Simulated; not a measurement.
# Neighbours in CaPd, shell by shell

CaPd, cubic, space group Pm3̄m (No. 221), a = 3.539 Å. This is the relaxed structure, by PBE.

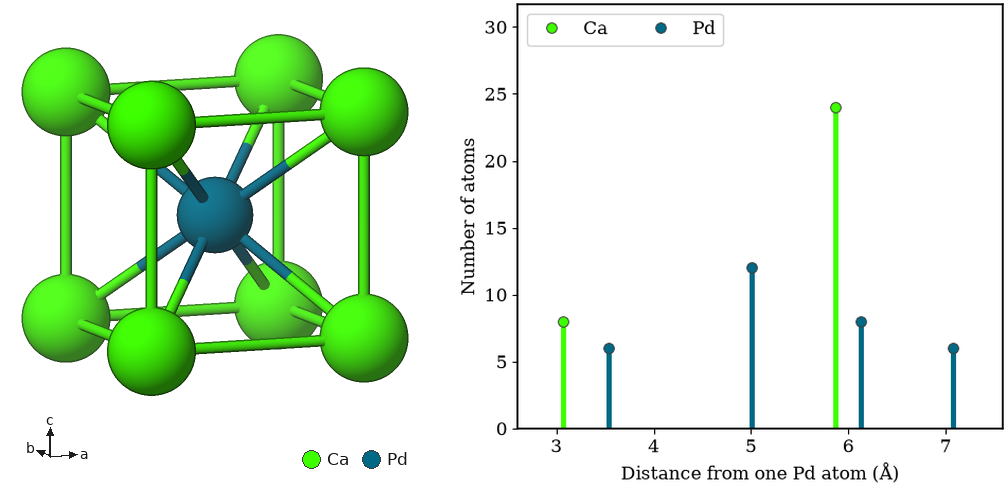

Counting outward from one Pd, the atoms come in shells: 8 Ca at 3.06 Å, 6 Pd at 3.54 Å, 12 Pd at 5.00 Å and 24 Ca at 5.87 Å. These are the distances at which a pair distribution function of the crystal peaks. The nearest other Pd atoms lie 3.54 Å away, 1.15 times as far as the first shell.

| distance (Å) | element | atoms |
| --- | --- | --- |
| 3.065 | Ca | 8 |
| 3.539 | Pd | 6 |
| 5.004 | Pd | 12 |
| 5.868 | Ca | 24 |
| 6.129 | Pd | 8 |
| 7.077 | Pd | 6 |

The structure is taken as given: this run doesn't tell whether it is the form that the compound takes at room conditions.

Measured cost: 7.3 s on 1 thread of Intel Xeon Platinum 8259CL at 2.50GHz (Skylake/Cascade Lake), shared host (cell relaxation, PBE, CaPd, 2 atoms, k-mesh 11×11×11, cutoff 420 eV).
